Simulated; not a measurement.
# Single-point calculation of Cu3Sn

- system: Cu3Sn (P1, 8 atoms in the cell)
- method: DFT PBEsol, scalar-relativistic, plane waves, PAW, no spin polarisation

The structure derives from a Materials Project entry. It belongs to a series of runs on one base structure; here: all atoms moved at random, sigma 0.4 A a component. Figures and captions count atoms from 1; the log counts them from 0 in places.

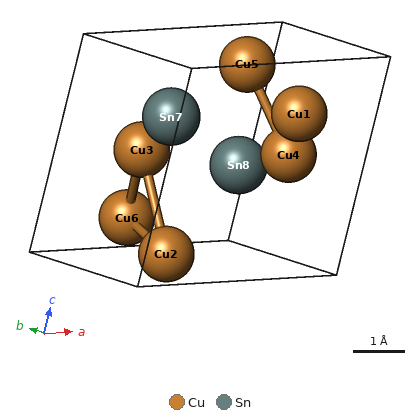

The input geometry (ball-and-stick view of the cell of the calculation, set on other vectors, seen slightly off an axis; atoms are numbered from 1 in the order of the input). An atom can appear more than once, as a periodic image.

**Input file**
```yaml
crystal:
  lattice:
    - [5.4538865088, 0.0, 0.0]
    - [-2.7269432544, 4.723204266, 0.0]
    - [0.0, 0.0, 4.2924096085]
  atoms:
    - { symbol: Cu, position: [0.0744596546, 0.7457167913, 0.6504241185] }
    - { symbol: Cu, position: [0.3544914412, 0.0768933166, 0.3165047581] }
    - { symbol: Cu, position: [0.7100615069, 0.5011946007, 0.2707264331] }
    - { symbol: Cu, position: [0.3280602519, 0.5106902833, 0.798423379] }
    - { symbol: Cu, position: [0.6116831907, 0.8865939701, 0.643230456] }
    - { symbol: Cu, position: [0.8087111876, 0.1707921838, 0.3393715936] }
    - { symbol: Sn, position: [0.3602658203, 0.7133482895, 0.1712070484] }
    - { symbol: Sn, position: [0.7522669467, 0.3947705647, 0.8101122134] }
basis:
  ecutwfc: 420
kpoints:
  mp_grid: { grid: [6, 6, 8] }
hamiltonian:
  xc: pbesol
scf:
  occupations: { method: gaussian, width: 0.15 }
output:
  forces: true
  stress: true
  eigenvalues: true
```

Hardware: 2 threads of Arm Neoverse V1, 24 GiB of memory available, shared host.

Command:
```bash
dft run input.yaml --threads 2 --pin off --max-ram 5120MiB --backend cpu --events-out ev --progress --plain --runs-dir out
```

**The program's output**
```
Engine: dft, aarch64-unknown-linux-gnu
Pseudopotentials: kind: paw
Pseudopotential: Cu, paw, valence charge 19, recommended cutoff 420 eV (normal), Cu.paw
Pseudopotential: Sn, paw, valence charge 14, recommended cutoff 420 eV (normal), Sn.paw
Functional definition: PBEsol
  exchange = pbesol_x
  correlation = pbesol_c
Crystal: 8 atoms, lattice volume = 110.572 Å³
Basis set: ecut = 420 eV, 2145 PW (Γ), exchange–correlation on 80×80×60 points (8 copies of the dense FFT grid, shifted against one another)
Bands: 86, of which v1, the nominal top of the filled ones, is band 71 counted from 1 (70 counted from 0)
Symmetry: 1 space group operations
Space group: P1 (ITA 1), of the structure as read, at distance tolerance 4.8e-5 Å
k-points: 148 of 288 (time reversal used)
Non-local potential: Cu, projectors of the file, l = 0: 3, l = 1: 2, l = 2: 3, l = 3: 1
Non-local potential: Sn, projectors of the file, l = 0: 2, l = 1: 2, l = 2: 2, l = 3: 2
PAW form: soft (Blöchl's): semilocal exchange-correlation on the pseudo side does not see the compensation charge
PAW frozen core: Cu, regenerated for the run's functional, and the local potential with it (the file was generated under x = pbe(κ = 0.804, μ = 0.2195149727645171), c = pbe(β = 0.06672455060314922))
PAW frozen core: Sn, regenerated for the run's functional, and the local potential with it (the file was generated under x = pbe(κ = 0.804, μ = 0.2195149727645171), c = pbe(β = 0.06672455060314922))
PAW one-centre angular grid: Cu, 590 points (default); XC on 64 Gauss nodes
PAW one-centre angular grid: Sn, 590 points (default); XC on 64 Gauss nodes
Initial density: superposition of atomic densities (neutral atoms: chi_scale 0, normalization atom), corrected by the library's trained network
Initial wavefunctions: pseudopotential atomic-orbital guess
Functional: x = pbesol(κ = 0.804, μ = 0.12345679012345678), c = pbesol(β = 0.046)
SCF iter   1: F=—  HF=-51418.196397 eV  |F-HF|=—  |Δ(HF+E_count)|=         —  Δρ=1.58e-2  dr2=1.71e-1  ethr=1.77e-3  ⟨swp⟩=5.1  Hψ=45731  notcnv=0  defer=264
preconditioner: auto → LDOS  [metal: Δε(μ)=0.023 eV  Ē_g=13.969 eV  σ=0.150 eV  W_gap=0.09  n_scr=44 (ndim 8)  ℏωp=34.2 eV  f_vac=0.040  D(μ)=2.45/eV (n_scr^D=20)  β→1.0]
SCF iter   2: F=—  HF=-51418.345362 eV  |F-HF|=—  |Δ(HF+E_count)|=   1.49e-1  Δρ=3.34e-2  dr2=6.62e-1  ethr=1.20e-4  ⟨swp⟩=2.0  Hψ=26223  notcnv=0  defer=1157
SCF iter   3: F=—  HF=-51418.163595 eV  |F-HF|=—  |Δ(HF+E_count)|=   1.82e-1  Δρ=4.72e-3  dr2=1.36e-2  ethr=1.20e-4  ⟨swp⟩=2.0  Hψ=23142  notcnv=0  defer=1157
SCF iter   4: F=—  HF=-51418.159205 eV  |F-HF|=—  |Δ(HF+E_count)|=   4.39e-3  Δρ=1.33e-3  dr2=1.26e-3  ethr=9.58e-6  ⟨swp⟩=2.0  Hψ=23930  notcnv=0  defer=609
SCF iter   5: F=—  HF=-51418.158925 eV  |F-HF|=—  |Δ(HF+E_count)|=   2.80e-4  Δρ=4.17e-4  dr2=1.08e-4  ethr=8.87e-7  ⟨swp⟩=2.0  Hψ=20910  notcnv=0  defer=609
SCF iter   6: F=—  HF=-51418.158912 eV  |F-HF|=—  |Δ(HF+E_count)|=   1.37e-5  Δρ=1.00e-4  dr2=9.33e-6  ethr=7.59e-8  ⟨swp⟩=2.0  Hψ=18245  notcnv=0  defer=609
SCF iter   7: F=—  HF=-51418.158915 eV  |F-HF|=—  |Δ(HF+E_count)|=   3.57e-6  Δρ=4.02e-5  dr2=1.27e-6  ethr=6.57e-9  ⟨swp⟩=2.0  Hψ=18548  notcnv=0  defer=609
SCF iter   8: F=—  HF=-51418.158915 eV  |F-HF|=—  |Δ(HF+E_count)|=   1.22e-7  Δρ=1.53e-5  dr2=1.67e-7  ethr=8.96e-10  ⟨swp⟩=2.0  Hψ=20539  notcnv=0  defer=609
SCF iter   9: F=-51418.158915 eV  HF=-51418.158915 eV  |F-HF|=1.04e-8  |Δ(HF+E_count)|=   1.87e-8  Δρ=5.04e-6  dr2=2.33e-8  ethr=7.04e-11  ⟨swp⟩=10.0  Hψ=58075  notcnv=0
SCF 1 converged in 9 iterations: F = -51418.158915 eV  dr2 = 2.33e-8
  greatest PAW one-centre occupation: 1.000 electrons in one spin orbital (limit 2), on the Cu atom at site 4 (counted from 0), in its partial waves of l = 0
SCF converged after 9 iterations
Free energy (F): -51418.158915 eV
Harris-Foulkes:  -51418.158915 eV  (|F-HF|=1.04e-8)
Internal energy: -51418.131711 eV  (E = F + TS)
E sigma→0 (E₀):  -51418.145313 eV
Entropy (-TS):   -0.027204 eV (-3.400 meV/atom)
Fermi energy:    16.654656 eV
--- Per-component energies (eV) ---
  E_band       = -2316.739507
  E_kinetic    = 2220.013766
  E_local      = -30850.083606  (includes V_loc(G=0)·N_el)
  E_nonlocal   = 2328.475244
  E_hartree    = 14172.627272
  E_xc         = -1307.356508
  E_vxc        = -905.803634  (∫ρ·V_xc dr)
  E_paw        = -17916.346010  (= ΣΔE_a)
  E_vpaw       = -3454.603507  (= ΣTr[D̂ρ^β])
  E_aug_tail   = 0.001553  (compensation charges beyond the density's cutoff)
  E_ewald      = -20067.270315
  E_core_change = 1.806893  (= ΣΔE_core)
  E_smearing   = -0.027204  (= −TS)
  E_closure    = -0.000000  (closes the sum)
  Σ components = -51418.158915   (vs F -51418.158915, Δ=0.00e0)
--- Forces (eV/Å), atoms counted from 1 ---
  atom   1  Cu     3.38545208     9.09141844    -2.63222225
  atom   2  Cu    -5.19458221     4.47507418     0.88459298
  atom   3  Cu    -3.04062509     5.58229120     3.72516479
  atom   4  Cu     1.73583405   -13.14093469    -9.88737858
  atom   5  Cu     1.92592928    -0.17526107     4.35407922
  atom   6  Cu     5.20955666     3.99605593    -5.38880685
  atom   7  Sn    -0.75717756     0.52455565     8.60309988
  atom   8  Sn    -3.26437861   -10.35330379     0.34145164
  max |Σ_I F_I| component: 1.04e-4 eV/Å
--- Stress (GPa, compression-positive) ---
       26.121705       6.729516     -19.510803
        6.729516      89.343978      -0.790234
      -19.510803      -0.790234      82.277528
  P = ⅓ Tr σ = 65.9144 GPa (659.144 kbar)
--- Band table (eV; the first three rows and the last of 148) ---
  k-point 0: bands = ["-97.0688", "-96.8551", "-96.7286", "-96.6363", "-96.4782", "-96.4465", "-54.9231", "-54.7296", "-54.6024", "-54.5772", "-54.4735", "-54.4322", "-54.3732", "-54.3207", "-54.1908", "-54.1580", "-54.1525", "-54.1007", "-54.0276", "-53.9860", "-53.9516", "-53.9183", "-53.9085", "-53.8577", "-5.8185", "-5.6378", "-5.5891", "-5.5478", "-5.4135", "-5.2997", "-5.2676", "-5.2532", "-5.2399", "-5.1832", "4.2030", "7.5646", "9.9916", "10.2607", "10.4761", "10.5565", "10.6989", "10.8876", "11.0967", "11.2279", "11.2541", "11.7391", "11.8112", "11.9038", "11.9108", "12.2516", "12.3858", "12.4508", "12.5499", "12.7252", "12.8344", "12.9227", "13.0906", "13.2226", "13.2418", "13.3462", "13.5119", "13.6559", "13.7326", "13.7854", "13.9509", "14.0258", "14.2652", "14.4238", "14.7503", "15.8313", "16.0297", "16.3535", "16.7234", "19.3894", "20.2310", "20.7328", "21.0523", "22.0838", "22.6620", "23.3452", "23.6942", "24.0980", "24.7138", "24.8374", "25.5392", "26.3644"]
  k-point 1: bands = ["-97.0688", "-96.8551", "-96.7286", "-96.6363", "-96.4782", "-96.4465", "-54.9232", "-54.7296", "-54.6025", "-54.5772", "-54.4736", "-54.4322", "-54.3731", "-54.3207", "-54.1908", "-54.1580", "-54.1526", "-54.1007", "-54.0276", "-53.9860", "-53.9516", "-53.9183", "-53.9085", "-53.8577", "-5.8193", "-5.6368", "-5.5883", "-5.5476", "-5.4121", "-5.3031", "-5.2677", "-5.2520", "-5.2408", "-5.1833", "4.3294", "7.5597", "10.0206", "10.1391", "10.4990", "10.5271", "10.6940", "10.8288", "11.0952", "11.2278", "11.3613", "11.6949", "11.8173", "11.8653", "11.9083", "12.2248", "12.3487", "12.4681", "12.5844", "12.6990", "12.8751", "12.9263", "13.1046", "13.1714", "13.2363", "13.3532", "13.5054", "13.5857", "13.6786", "13.7687", "13.9010", "14.0930", "14.2266", "14.4486", "14.6830", "15.7432", "16.0978", "16.3530", "17.5654", "18.7022", "19.4500", "20.0635", "20.8725", "21.3401", "22.4726", "23.5558", "24.4308", "24.5816", "25.4383", "26.1216", "26.5618", "26.9494"]
  k-point 2: bands = ["-97.0688", "-96.8550", "-96.7286", "-96.6363", "-96.4782", "-96.4465", "-54.9233", "-54.7297", "-54.6028", "-54.5772", "-54.4736", "-54.4320", "-54.3731", "-54.3208", "-54.1908", "-54.1580", "-54.1527", "-54.1006", "-54.0276", "-53.9860", "-53.9515", "-53.9183", "-53.9086", "-53.8577", "-5.8215", "-5.6344", "-5.5868", "-5.5469", "-5.4084", "-5.3110", "-5.2683", "-5.2501", "-5.2422", "-5.1835", "4.7026", "7.4328", "9.6892", "10.1372", "10.3907", "10.5923", "10.6842", "10.9742", "11.0891", "11.2278", "11.4521", "11.6609", "11.6852", "11.8596", "11.9360", "12.1324", "12.3585", "12.5067", "12.5726", "12.7090", "12.9110", "12.9551", "13.0525", "13.1475", "13.2371", "13.3518", "13.4203", "13.5772", "13.6907", "13.7936", "13.9100", "14.0799", "14.2274", "14.5649", "14.7635", "15.7286", "16.1256", "16.5098", "17.1386", "18.2537", "18.7450", "19.6486", "19.8581", "20.6411", "21.2121", "25.2686", "26.0216", "26.3618", "27.0624", "27.3273", "27.8513", "28.1238"]
  k-point 147: bands = ["-97.0687", "-96.8550", "-96.7286", "-96.6364", "-96.4782", "-96.4466", "-54.9234", "-54.7299", "-54.6033", "-54.5771", "-54.4735", "-54.4308", "-54.3739", "-54.3210", "-54.1906", "-54.1578", "-54.1529", "-54.1005", "-54.0284", "-53.9856", "-53.9512", "-53.9183", "-53.9086", "-53.8583", "-5.8242", "-5.6262", "-5.5809", "-5.5486", "-5.3997", "-5.3084", "-5.2728", "-5.2666", "-5.2473", "-5.1777", "6.4473", "6.8128", "8.6887", "9.2303", "10.2400", "10.5723", "10.7859", "10.9766", "11.0615", "11.2145", "11.3499", "11.6437", "11.8026", "11.8782", "12.0279", "12.1423", "12.2057", "12.4649", "12.5498", "12.6655", "12.7363", "12.8841", "13.0052", "13.1422", "13.1974", "13.2602", "13.3229", "13.3678", "13.5305", "13.6818", "13.7773", "14.0016", "14.1379", "14.2473", "14.6743", "15.0330", "15.4255", "15.7326", "19.7815", "19.7890", "20.8616", "21.5062", "21.8062", "21.9090", "22.8457", "23.1180", "24.2759", "24.9419", "26.1029", "26.2402", "26.4317", "27.0798"]
```

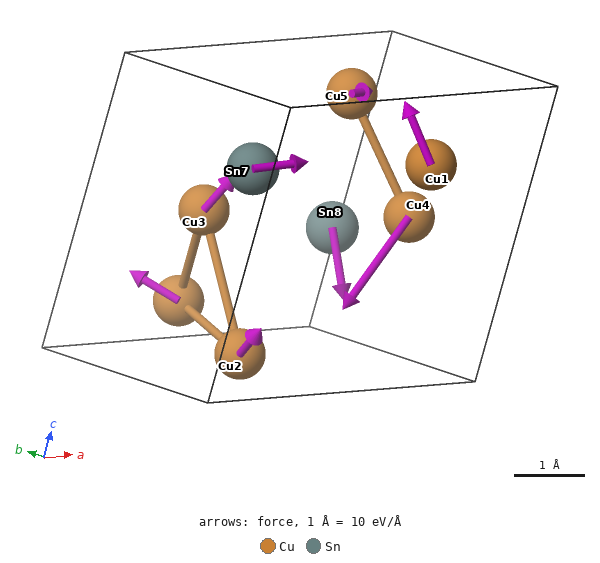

Forces on the atoms as pink arrows (ball-and-stick view of the cell of the calculation, set on other vectors, seen slightly off an axis; atoms are numbered from 1 in the order of the input). The largest act on Cu4 (16.54 eV/Å); Sn8 (10.86 eV/Å); Cu1 (10.05 eV/Å); Sn7 (8.65 eV/Å), among others. The geometry is not a stationary point of this energy.

**Summary**

```csv
quantity,value
outcome,converged
space group (tolerance 0.01 Å),P1 (1)
electrons treated,142
free energy,−51418.1589 eV
Fermi energy,16.655 eV
gap on the k-point mesh,none (metallic)
pressure,65.91 GPa
largest force (length of the vector),16.537 eV/Å
wall time,1.9 min (CPU time 3.8 min)
peak memory,1.1 GiB
```
